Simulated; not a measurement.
SiHCl$_{3}$: single-point calculation

The run: single-point calculation of SiHCl$_{3}$. Method and program: RKS PBE0-D4/def2-TZVPP.

The geometry comes from this level: PBE0-D4/def2-TZVP.

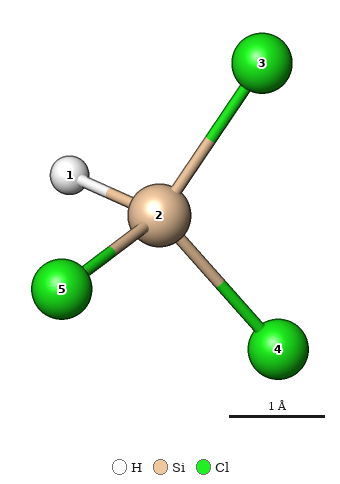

Fig. 1: The structure as given in the input (ball-and-stick view, seen at a tilt; atoms are numbered from 1 in the order of the input). Bond lengths as drawn: Cl–Si 2.03 Å and H–Si 1.47 Å.

### The input
```yaml
crystal:
  periodic: [false, false, false]
  atoms:
    - {symbol: H, position_ang: [2.392219, 0.120171, 1.208932]}
    - {symbol: Si, position_ang: [1.798383, 1.414895, 1.568244]}
    - {symbol: Cl, position_ang: [0.294064, 1.122313, 2.899117]}
    - {symbol: Cl, position_ang: [1.062937, 2.307243, -0.099868]}
    - {symbol: Cl, position_ang: [3.218555, 2.601827, 2.401326]}
basis:
  gaussian: {orbitals: def2-TZVPP}
hamiltonian: {xc: pbe0, dispersion: d4}
output: {orbitals: {seedname: orbitals}}
```

Launched with:
```bash
dft run in.yaml --threads 4 --pin off --events-out ev --progress --plain --max-ram 66560MiB --backend cpu
```

### Output
```
Functional definition: PBE0
  name "PBE0"
  cite "Adamo & Barone, J. Chem. Phys. 110, 6158 (1999) doi:10.1063/1.478522"
  cite "Perdew, Burke & Ernzerhof, Phys. Rev. Lett. 77, 3865 (1996) doi:10.1103/PhysRevLett.77.3865"
  parent pbe
  parameter a = 0.25
  parameter kappa = 0.804
  parameter beta = 0.06672455060314922
  exchange = (1 - a)*pbe_x(kappa = kappa, mu = beta*pi^2/3) + a*exact_x
  correlation = pbe_c(beta = beta)
1325 factors; their error is unknown
mean field evaluation 1: about -45451.3748 eV, gradient 1.5e1 eV
mean field evaluation 2: about -45451.6322 eV, gradient 1.2e1 eV
mean field evaluation 4: about -45451.8455 eV, gradient 9.6e-1 eV
mean field evaluation 8: about -45451.9590 eV, gradient 1.2e-1 eV
mean field -45451.95896663 eV, -1670.3286835793 hartree, gradient 2.0e-5 eV, S^2 0.000000; 0 other end points of the search recorded, 0 dependent functions left out
reference -45451.95899445 eV, -1670.3286846016 hartree; 33, 33 occupied and 149, 149 virtual orbitals, 1325 factors
Total energy: -45452.11826545 eV, -1670.3345377030 hartree
```

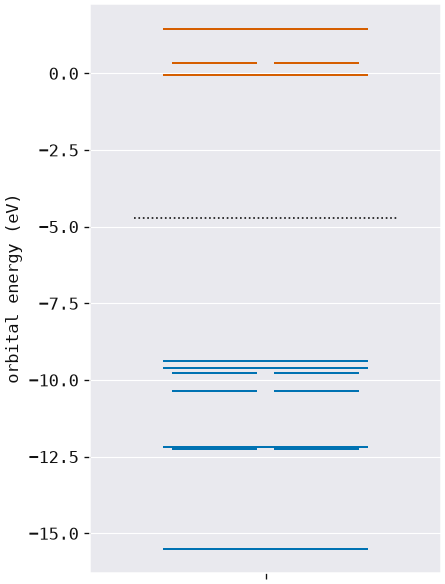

Fig. 2: Orbital energies near the frontier; the dotted line parts filled from empty levels, and levels within 0.02 eV of each other stand side by side. Highest filled −9.39 eV, lowest empty −0.06 eV, 9.33 eV apart.

### Key numbers

| quantity | value |
| --- | --- |
| outcome | converged |
| total energy | −45452.1183 eV |
| mean-field energy | −45451.9590 eV |
| dispersion energy | −0.1593 eV |
| SCF solution under orbital rotations | stable |
| HOMO | −9.39 eV |
| LUMO | −0.06 eV |
| hardware | 4 CPU threads, shared host |
| wall time | 1.8 s (CPU time 6.1 s) |
| peak memory | 0.89 GiB |

Hardware: 4 threads of AMD EPYC 7R13. The machine was shared with other jobs. The program was a development build.
